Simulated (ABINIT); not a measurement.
# Bands of Mg₂Si along high-symmetry lines

Mg₂Si, cubic, space group Fm3̄m (No. 225); a = 6.350 Å. The plot shows bands calculated in ABINIT with the PBE functional (a plane-wave cutoff of 1034 eV). Dots are the computed points. Zero is the top of the valence band.

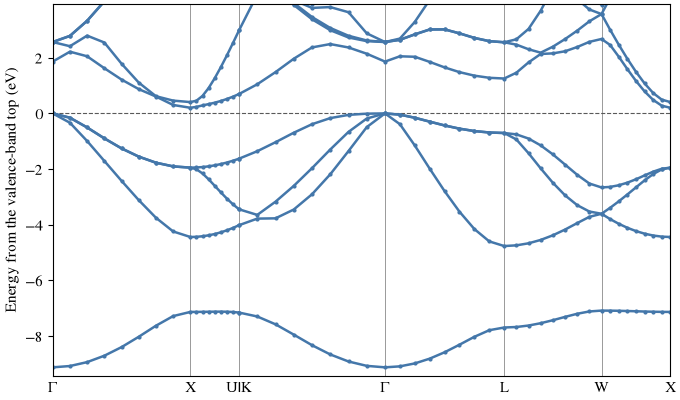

Along this path the valence-band top lies at Γ and the conduction-band bottom at X. The gap between them is 0.20 eV and indirect; the smallest vertical gap is 1.86 eV, at Γ. The top valence bands (3 of them) reach down to −4.8 eV. A gap of 2.3 eV parts them from the next set. Gaps from PBE tend to fall short of measured ones, often by a third or more.

Wall times in the study that this comes from, which may hold more runs than are used here (ABINIT, PBE, Mg2Si, 3 atoms, cutoff 38 Ha), all on 4 MPI ranks of Intel Xeon 6975P-C (Granite Rapids), shared host:

| run | k-mesh | wall time |
| --- | --- | --- |
| SCF | 6×6×6 | 9.4 s |
| bands | – | 13 s |

Each time is that of one step. Some steps read the files of earlier runs, which need not all be listed here.
